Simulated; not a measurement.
**Run report: CH₆AlBrO, geometry relaxation**

CH₆AlBrO, computed with RKS PBE0-D4/def2-TZVP.

The geometry is a transition state displaced along its imaginary mode. The reaction was set up to form Al1–H6 and Br2–H5 and to break Al1–Br2 and H5–H6 (atoms counted from 1 in the order of the input); sticks are drawn by distance alone. Figures and captions count atoms from 1; the log counts them from 0 in places.

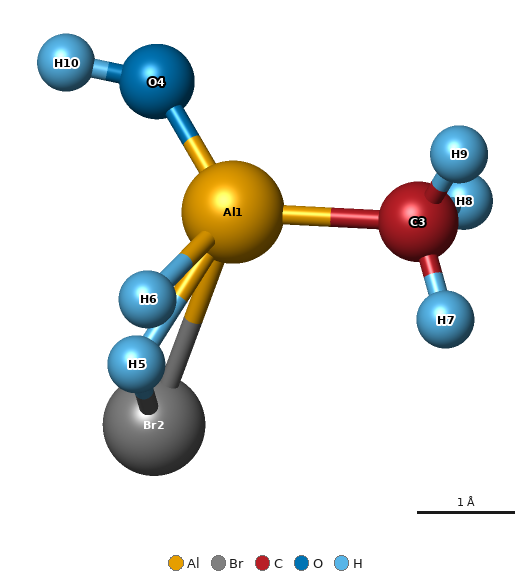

**Figure 1.** The structure as given in the input (ball-and-stick view, seen at a tilt; atoms are numbered from 1 in the order of the input). Sticks mark near contacts.

Results in brief

| quantity | value |
| --- | --- |
| outcome | converged |
| total energy | −79815.1849 eV |
| mean-field energy | −79815.0214 eV |
| dispersion energy | −0.1635 eV |
| SCF solution under orbital rotations | stable |
| largest force (length of the vector) at the end | 0.005 eV/Å |
| dipole moment | 1.10 D |
| hardware | 8 threads of Arm Neoverse V1, 23 GiB of memory available, shared host |
| wall time | 43 s (CPU time 5 min) |
| peak memory | 0.52 GiB |

Input
```yaml
crystal:
  periodic: [false, false, false]
  atoms:
    - {symbol: Al, position_ang: [-0.300591, -0.112031, -0.284445]}
    - {symbol: Br, position_ang: [0.037480, 2.481603, -0.826625]}
    - {symbol: C, position_ang: [0.747880, -0.532532, 1.280255]}
    - {symbol: O, position_ang: [-1.929664, -0.524553, -0.430783]}
    - {symbol: H, position_ang: [0.478840, 1.012183, -1.596698]}
    - {symbol: H, position_ang: [0.572940, -0.044234, -1.748163]}
    - {symbol: H, position_ang: [1.727338, -0.052862, 1.197814]}
    - {symbol: H, position_ang: [0.246475, -0.139280, 2.175750]}
    - {symbol: H, position_ang: [0.906886, -1.602149, 1.445759]}
    - {symbol: H, position_ang: [-2.487784, -0.486244, -1.212864]}
basis:
  gaussian: {orbitals: def2-TZVP}
hamiltonian: {xc: pbe0, dispersion: d4}
relax: {f_tol: 0.005, max_steps: 200}
```

Run as:
```bash
dft run in.yaml --threads 8 --pin off --events-out ev --progress --plain --max-ram 19148MiB
```

Log
```
Functional definition: PBE0
  name "PBE0"
  cite "Adamo & Barone, J. Chem. Phys. 110, 6158 (1999) doi:10.1063/1.478522"
  cite "Perdew, Burke & Ernzerhof, Phys. Rev. Lett. 77, 3865 (1996) doi:10.1103/PhysRevLett.77.3865"
  parent pbe
  parameter a = 0.25
  parameter kappa = 0.804
  parameter beta = 0.06672455060314922
  exchange = (1 - a)*pbe_x(kappa = kappa, mu = beta*pi^2/3) + a*exact_x
  correlation = pbe_c(beta = beta)
1287 factors; their error is unknown
mean field evaluation 1: about -79802.6741 eV, gradient 7.5e1 eV
mean field evaluation 2: about -79784.3289 eV, gradient 1.2e2 eV
mean field evaluation 4: about -79813.1168 eV, gradient 6.9e0 eV
mean field evaluation 8: about -79813.6701 eV, gradient 4.6e-1 eV
mean field evaluation 16: about -79813.6703 eV, gradient 6.9e-5 eV
mean field -79813.67029334 eV, -2933.0982836314 hartree, gradient 6.9e-5 eV, S^2 0.000000; 0 other end points of the search recorded, 0 dependent functions left out
the calculation of the forces begins
reference -79813.67032533 eV, -2933.0982848070 hartree; 34, 34 occupied and 149, 149 virtual orbitals, 1287 factors
relax step   1: F+E_penalty+E_count = -79813.83416310 eV  Δ(F+E_penalty+E_count) = +0.000e0 eV  max|allowed force component| = 7.759e-1 eV/Å  Δτ_max = 0.0000 Å  (27 SCF iters, accepted)
these checks for a lower state are left out or cut short: starts, cluster_reference, orbital_swaps, neighbouring_geometries, increment
1287 factors; their error is unknown
mean field -79813.85849910 eV, -2933.1052000655 hartree, gradient 9.7e-6 eV, S^2 0.000000; 0 other end points of the search recorded, 0 dependent functions left out
[... from here on the field's lines of each further geometry are left out, up to the last ...]
relax step   2: F+E_penalty+E_count = -79814.02458876 eV  Δ(F+E_penalty+E_count) = -1.904e-1 eV  max|allowed force component| = 1.414e0 eV/Å  Δτ_max = 0.1025 Å  (31 SCF iters, accepted)
relax step   3: F+E_penalty+E_count = -79814.34857113 eV  Δ(F+E_penalty+E_count) = -3.240e-1 eV  max|allowed force component| = 1.809e0 eV/Å  Δτ_max = 0.1959 Å  (36 SCF iters, accepted)
relax step   4: F+E_penalty+E_count = -79814.70296269 eV  Δ(F+E_penalty+E_count) = -3.544e-1 eV  max|allowed force component| = 1.753e0 eV/Å  Δτ_max = 0.2000 Å  (31 SCF iters, accepted)
relax step   5: F+E_penalty+E_count = -79814.95692482 eV  Δ(F+E_penalty+E_count) = -2.540e-1 eV  max|allowed force component| = 1.281e0 eV/Å  Δτ_max = 0.1949 Å  (30 SCF iters, accepted)
relax step   6: F+E_penalty+E_count = -79815.08129633 eV  Δ(F+E_penalty+E_count) = -1.244e-1 eV  max|allowed force component| = 9.102e-1 eV/Å  Δτ_max = 0.1126 Å  (30 SCF iters, accepted)
relax step   7: F+E_penalty+E_count = -79815.14821652 eV  Δ(F+E_penalty+E_count) = -6.692e-2 eV  max|allowed force component| = 4.611e-1 eV/Å  Δτ_max = 0.1393 Å  (30 SCF iters, accepted)
relax step   8: F+E_penalty+E_count = -79815.16682849 eV  Δ(F+E_penalty+E_count) = -1.861e-2 eV  max|allowed force component| = 3.579e-1 eV/Å  Δτ_max = 0.0952 Å  (30 SCF iters, accepted)
relax step   9: F+E_penalty+E_count = -79815.12212300 eV  Δ(F+E_penalty+E_count) = +4.471e-2 eV  max|allowed force component| = 6.933e-1 eV/Å  Δτ_max = 0.1592 Å  (30 SCF iters, rejected (line search))
relax step  10: F+E_penalty+E_count = -79815.17979349 eV  Δ(F+E_penalty+E_count) = -1.296e-2 eV  max|allowed force component| = 1.370e-1 eV/Å  Δτ_max = 0.0795 Å  (30 SCF iters, accepted)
relax step  11: F+E_penalty+E_count = -79815.18150165 eV  Δ(F+E_penalty+E_count) = -1.708e-3 eV  max|allowed force component| = 4.894e-2 eV/Å  Δτ_max = 0.0853 Å  (30 SCF iters, accepted)
relax step  12: F+E_penalty+E_count = -79815.18338474 eV  Δ(F+E_penalty+E_count) = -1.883e-3 eV  max|allowed force component| = 7.835e-2 eV/Å  Δτ_max = 0.0472 Å  (32 SCF iters, accepted)
relax step  13: F+E_penalty+E_count = -79815.18374593 eV  Δ(F+E_penalty+E_count) = -3.612e-4 eV  max|allowed force component| = 2.343e-2 eV/Å  Δτ_max = 0.0157 Å  (31 SCF iters, accepted)
relax step  14: F+E_penalty+E_count = -79815.18408612 eV  Δ(F+E_penalty+E_count) = -3.402e-4 eV  max|allowed force component| = 1.762e-2 eV/Å  Δτ_max = 0.0217 Å  (32 SCF iters, accepted)
relax step  15: F+E_penalty+E_count = -79815.18433190 eV  Δ(F+E_penalty+E_count) = -2.458e-4 eV  max|allowed force component| = 3.442e-2 eV/Å  Δτ_max = 0.0274 Å  (31 SCF iters, accepted)
relax step  16: F+E_penalty+E_count = -79815.18444136 eV  Δ(F+E_penalty+E_count) = -1.095e-4 eV  max|allowed force component| = 2.768e-2 eV/Å  Δτ_max = 0.0097 Å  (31 SCF iters, accepted)
relax step  17: F+E_penalty+E_count = -79815.18466186 eV  Δ(F+E_penalty+E_count) = -2.205e-4 eV  max|allowed force component| = 3.587e-2 eV/Å  Δτ_max = 0.0267 Å  (31 SCF iters, accepted)
relax step  18: F+E_penalty+E_count = -79815.18471902 eV  Δ(F+E_penalty+E_count) = -5.715e-5 eV  max|allowed force component| = 5.605e-2 eV/Å  Δτ_max = 0.0232 Å  (32 SCF iters, accepted)
relax step  19: F+E_penalty+E_count = -79815.18473550 eV  Δ(F+E_penalty+E_count) = -1.648e-5 eV  max|allowed force component| = 7.092e-2 eV/Å  Δτ_max = 0.0210 Å  (32 SCF iters, accepted)
relax step  20: F+E_penalty+E_count = -79815.18484897 eV  Δ(F+E_penalty+E_count) = -1.135e-4 eV  max|allowed force component| = 3.445e-2 eV/Å  Δτ_max = 0.0059 Å  (31 SCF iters, accepted)
relax step  21: F+E_penalty+E_count = -79815.18487580 eV  Δ(F+E_penalty+E_count) = -2.683e-5 eV  max|allowed force component| = 7.994e-3 eV/Å  Δτ_max = 0.0029 Å  (33 SCF iters, accepted)
relax step  22: F+E_penalty+E_count = -79815.18489091 eV  Δ(F+E_penalty+E_count) = -1.511e-5 eV  max|allowed force component| = 5.233e-3 eV/Å  Δτ_max = 0.0045 Å  (33 SCF iters, accepted)
the calculation of the forces begins
reference -79815.02140812 eV, -2933.1479361839 hartree; 34, 34 occupied and 149, 149 virtual orbitals, 1287 factors
relax step  23: F+E_penalty+E_count = -79815.18490443 eV  Δ(F+E_penalty+E_count) = -1.352e-5 eV  max|allowed force component| = 4.359e-3 eV/Å  Δτ_max = 0.0073 Å  (32 SCF iters, accepted)
1287 factors; their error is unknown
mean field evaluation 192: about -79815.0214 eV, gradient 5.0e-4 eV
```

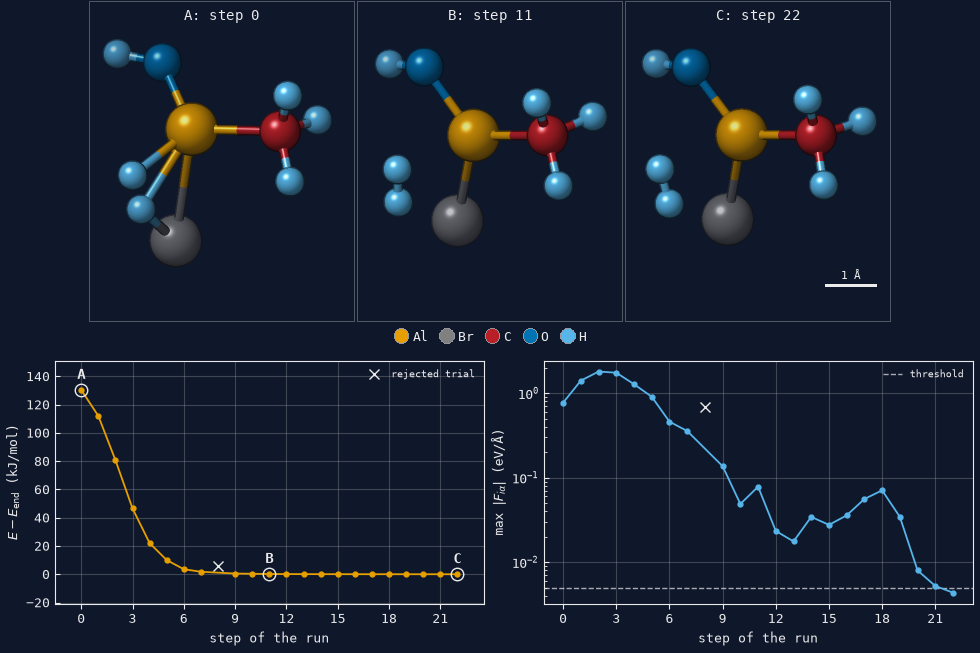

**Figure 2.** Frames of the relaxation (ball-and-stick view, seen at a tilt) above the curves, on which the letters mark them (the first geometry is step 0 here and step 1 in the log).

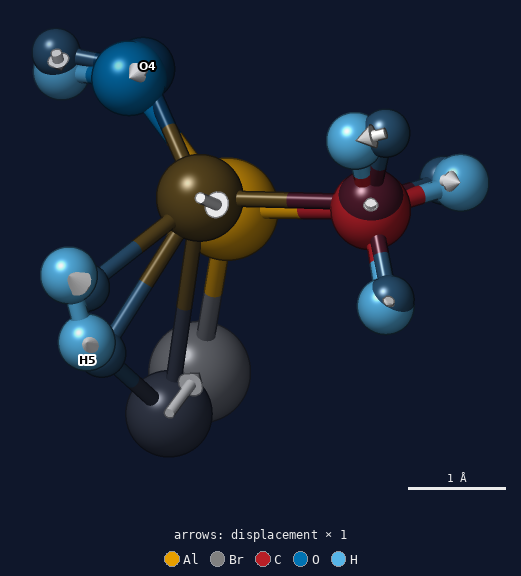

**Figure 3.** Start (faint) and end (solid) with the displacements as white arrows, at true length (ball-and-stick view, seen at a tilt). The two geometries are laid on each other by the best rigid fit. The largest move after the best rigid fit is that of H5, 0.96 Å. Largest moves by element: H 0.96 Å, Br 0.82 Å, Al 0.64 Å, O 0.24 Å, C 0.13 Å. Among the contacts that change: Br2–H5 1.717 → 3.235 Å, Al1–H6 1.706 → 2.478 Å, Al1–H5 1.896 → 2.498 Å, Al1–Br2 2.671 → 2.272 Å. New bonds form: H5–H6 (1.07 → 0.75 Å). Bonds break: Al1–H6 (1.71 → 2.48 Å), Br2–H5 (1.72 → 3.23 Å). Among the angles that change: Br2–Al1–C3 107.9° → 121.1°, Br2–Al1–O4 110.0° → 117.8°, Al1–O4–H10 128.4° → 123.0°. Over 22 geometry steps the energy falls by 130.3 kJ/mol. Largest force component: 0.78 eV/Å at the start, 0.0044 eV/Å at the end. The line search rejected the trial step at point 8 (counted from 0) and went back. (Atoms are counted from 1 in the order of the input.)

```
mean field -79815.02137619 eV, -2933.1479350105 hartree, gradient 1.8e-5 eV, S^2 0.000000; 1 other end points of the search recorded, 0 dependent functions left out
the calculation of the forces begins
reference -79815.02140812 eV, -2933.1479361839 hartree; 34, 34 occupied and 149, 149 virtual orbitals, 1287 factors
Total energy: -79815.18493636 eV, -2933.1539457358 hartree
Atom 0 at    -0.546283     0.374110     0.051385 Å, force     0.001555     0.000248     0.001343 eV/Å
Atom 1 at    -0.575124     2.610694    -0.348103 Å, force     0.000153     0.001359    -0.000585 eV/Å
Atom 2 at     0.722021    -0.403728     1.281288 Å, force    -0.000985    -0.000254     0.000158 eV/Å
Atom 3 at    -1.787919    -0.563015    -0.614477 Å, force    -0.003394    -0.002246    -0.001952 eV/Å
Atom 4 at     1.038089     0.260233    -1.876761 Å, force    -0.001707    -0.003714    -0.000299 eV/Å
Atom 5 at     0.700126    -0.408437    -1.942014 Å, force     0.001825     0.004359     0.000796 eV/Å
Atom 6 at     1.718963     0.023492     1.149393 Å, force     0.001070     0.000461    -0.000673 eV/Å
Atom 7 at     0.421872    -0.210217     2.315348 Å, force     0.000284     0.000565     0.000764 eV/Å
Atom 8 at     0.785182    -1.486577     1.150333 Å, force     0.000065    -0.001019    -0.000110 eV/Å
Atom 9 at    -2.477128    -0.196652    -1.166391 Å, force     0.001133     0.000241     0.000559 eV/Å
Dipole moment:     0.080923    -0.192484    -0.094624 e Å
```

Trajectory as extended XYZ (Å, eV, eV/Å), 10 of the 23 frames kept, from step=1 to step=23
```
10
Properties=species:S:1:pos:R:3:forces:R:3 step=1 energy=-79813.83416
Al   -0.3006   -0.1120   -0.2844   -0.1923   0.5988   0.3317
Br    0.0375    2.4816   -0.8266   -0.1244  -0.2756   0.2126
C     0.7479   -0.5325    1.2803    0.0634   0.0299   0.1123
O    -1.9297   -0.5246   -0.4308   -0.1810  -0.1211  -0.4608
H     0.4788    1.0122   -1.5967    0.1109  -0.7759  -0.1893
H     0.5729   -0.0442   -1.7482    0.0423   0.4690  -0.1550
H     1.7273   -0.0529    1.1978   -0.0116  -0.0094   0.0893
H     0.2465   -0.1393    2.1757    0.0882  -0.0063  -0.1722
H     0.9069   -1.6021    1.4458   -0.0476   0.0314  -0.1089
H    -2.4878   -0.4862   -1.2129    0.2521   0.0592   0.3401
10
Properties=species:S:1:pos:R:3:forces:R:3 step=3 energy=-79814.34857
Al   -0.3693    0.1031   -0.1755   -0.9361  -0.2440   0.6309
Br   -0.0365    2.3161   -0.7064   -0.5339   1.8094   0.5647
C     0.7672   -0.4574    1.2890    0.0487  -0.5566  -0.1668
O    -1.8912   -0.6496   -0.5125   -0.2406   0.9920  -1.3499
H     0.5200    0.7440   -1.6954    0.2440  -0.5611  -0.3687
H     0.5394   -0.0423   -1.7387    0.4496  -1.0816  -0.7391
H     1.7480    0.0284    1.2762   -0.0995  -0.0498  -0.0794
H     0.2817   -0.1845    2.2337   -0.0010  -0.0799  -0.0716
H     0.9114   -1.5535    1.2758   -0.0094   0.3982   0.1564
H    -2.4708   -0.3044   -1.2464    1.0780  -0.6266   1.4236
10
Properties=species:S:1:pos:R:3:forces:R:3 step=6 energy=-79815.08130
Al   -0.5027    0.3113   -0.0239   -0.4110  -0.5956   0.0271
Br   -0.3149    2.5183   -0.5799   -0.1940   0.1106   0.0825
C     0.7430   -0.4323    1.2724   -0.1846  -0.1295   0.0496
O    -1.8743   -0.6161   -0.5393    0.3803   0.9102  -0.2629
H     0.7068    0.4517   -1.7743    0.1265   0.0361  -0.1753
H     0.7496   -0.2997   -1.8142    0.0090  -0.2288  -0.0049
H     1.7114    0.0730    1.2364   -0.0191  -0.0167  -0.0398
H     0.3419   -0.2839    2.2860    0.0731  -0.0642  -0.1494
H     0.8991   -1.5137    1.1334   -0.0638   0.2913   0.0280
H    -2.4601   -0.2087   -1.1967    0.2834  -0.3134   0.4451
10
Properties=species:S:1:pos:R:3:forces:R:3 step=8 energy=-79815.16683
Al   -0.5209    0.3442    0.0170   -0.2678  -0.1211   0.0024
Br   -0.4810    2.5812   -0.4786   -0.0206  -0.1878   0.0372
C     0.7273   -0.4175    1.2882   -0.0495  -0.0081   0.0476
O    -1.8455   -0.5708   -0.5657    0.3484   0.3579   0.0728
H     0.8416    0.3286   -1.9194    0.0281  -0.1666  -0.0108
H     0.8228   -0.4274   -1.8643   -0.0109   0.1502   0.0059
H     1.6852    0.1074    1.2496    0.0015  -0.0218   0.0214
H     0.3463   -0.3334    2.3160    0.0375   0.0114  -0.1876
H     0.9031   -1.4805    1.0922   -0.0226   0.0723   0.0014
H    -2.4791   -0.1318   -1.1350   -0.0441  -0.0864   0.0097
10
Properties=species:S:1:pos:R:3:forces:R:3 step=11 energy=-79815.18150
Al   -0.5405    0.3895    0.0430   -0.0388  -0.0316  -0.0268
Br   -0.5556    2.6226   -0.3871    0.0121  -0.0211  -0.0043
C     0.7290   -0.3990    1.2635   -0.0029  -0.0200   0.0023
O    -1.8075   -0.5380   -0.5925   -0.0109   0.0489  -0.0081
H     0.9276    0.2518   -1.8964    0.0300   0.0093  -0.0251
H     0.7991   -0.4871   -1.8400   -0.0152   0.0202   0.0054
H     1.7019    0.0946    1.2116    0.0007   0.0014  -0.0046
H     0.3718   -0.3107    2.2933    0.0054  -0.0022   0.0246
H     0.8632   -1.4635    1.0521   -0.0023   0.0215   0.0087
H    -2.4892   -0.1602   -1.1475    0.0219  -0.0265   0.0280
10
Properties=species:S:1:pos:R:3:forces:R:3 step=13 energy=-79815.18375
Al   -0.5456    0.3779    0.0472    0.0110   0.0043  -0.0011
Br   -0.5447    2.6058   -0.4028    0.0012   0.0050   0.0018
C     0.7227   -0.4044    1.2735    0.0062  -0.0093  -0.0005
O    -1.8155   -0.5473   -0.5800   -0.0234   0.0153  -0.0207
H     0.9665    0.2789   -1.9257   -0.0023  -0.0166   0.0073
H     0.7940   -0.4514   -1.8696    0.0021   0.0168  -0.0095
H     1.7007    0.0774    1.2052   -0.0036   0.0003  -0.0037
H     0.3754   -0.2934    2.3047    0.0004   0.0031   0.0125
H     0.8444   -1.4735    1.0813    0.0001   0.0024   0.0027
H    -2.4981   -0.1701   -1.1337    0.0083  -0.0212   0.0112
10
Properties=species:S:1:pos:R:3:forces:R:3 step=16 energy=-79815.18444
Al   -0.5477    0.3757    0.0504    0.0052   0.0010  -0.0031
Br   -0.5456    2.6067   -0.3832   -0.0034   0.0027   0.0021
C     0.7198   -0.4060    1.2791    0.0012  -0.0008   0.0110
O    -1.8074   -0.5535   -0.5898   -0.0020  -0.0141   0.0005
H     0.9966    0.2871   -1.9085   -0.0074  -0.0277   0.0018
H     0.7658   -0.4293   -1.9115    0.0054   0.0258   0.0003
H     1.7079    0.0493    1.1769   -0.0071  -0.0050   0.0005
H     0.3965   -0.2520    2.3133    0.0056  -0.0007  -0.0148
H     0.8116   -1.4832    1.1184   -0.0015   0.0090   0.0018
H    -2.4976   -0.1948   -1.1451    0.0040   0.0098  -0.0001
10
Properties=species:S:1:pos:R:3:forces:R:3 step=18 energy=-79815.18472
Al   -0.5447    0.3746    0.0495    0.0007   0.0044  -0.0125
Br   -0.5613    2.6102   -0.3623   -0.0020  -0.0070   0.0046
C     0.7220   -0.4052    1.2802    0.0005  -0.0001   0.0046
O    -1.7906   -0.5603   -0.6109   -0.0005  -0.0101   0.0111
H     1.0125    0.2763   -1.8829   -0.0191  -0.0554  -0.0047
H     0.7196   -0.4171   -1.9228    0.0227   0.0560   0.0029
H     1.7171    0.0292    1.1563   -0.0052  -0.0023   0.0011
H     0.4153   -0.2221    2.3144    0.0036  -0.0010  -0.0051
H     0.7923   -1.4868    1.1411   -0.0016   0.0062   0.0012
H    -2.4823   -0.1990   -1.1625    0.0010   0.0092  -0.0032
10
Properties=species:S:1:pos:R:3:forces:R:3 step=21 energy=-79815.18488
Al   -0.5456    0.3741    0.0503    0.0026   0.0033  -0.0015
Br   -0.5679    2.6099   -0.3562   -0.0010  -0.0004   0.0014
C     0.7219   -0.4044    1.2807   -0.0003  -0.0010   0.0014
O    -1.7904   -0.5617   -0.6109   -0.0029  -0.0067   0.0005
H     1.0295    0.2672   -1.8801   -0.0033  -0.0080  -0.0001
H     0.7082   -0.4108   -1.9345    0.0039   0.0071  -0.0003
H     1.7177    0.0272    1.1541   -0.0009   0.0000  -0.0004
H     0.4174   -0.2171    2.3147    0.0012   0.0005  -0.0005
H     0.7896   -1.4865    1.1451   -0.0007   0.0014   0.0000
H    -2.4805   -0.1979   -1.1633    0.0015   0.0039  -0.0004
10
Properties=species:S:1:pos:R:3:forces:R:3 step=23 energy=-79815.18490
Al   -0.5463    0.3741    0.0514    0.0016   0.0002   0.0013
Br   -0.5751    2.6107   -0.3481    0.0002   0.0014  -0.0006
C     0.7220   -0.4037    1.2813   -0.0010  -0.0003   0.0002
O    -1.7879   -0.5630   -0.6145   -0.0034  -0.0022  -0.0020
H     1.0381    0.2602   -1.8768   -0.0017  -0.0037  -0.0003
H     0.7001   -0.4084   -1.9420    0.0018   0.0044   0.0008
H     1.7190    0.0235    1.1494    0.0011   0.0005  -0.0007
H     0.4219   -0.2102    2.3153    0.0003   0.0006   0.0008
H     0.7852   -1.4866    1.1503    0.0001  -0.0010  -0.0001
H    -2.4771   -0.1967   -1.1664    0.0011   0.0002   0.0006
```
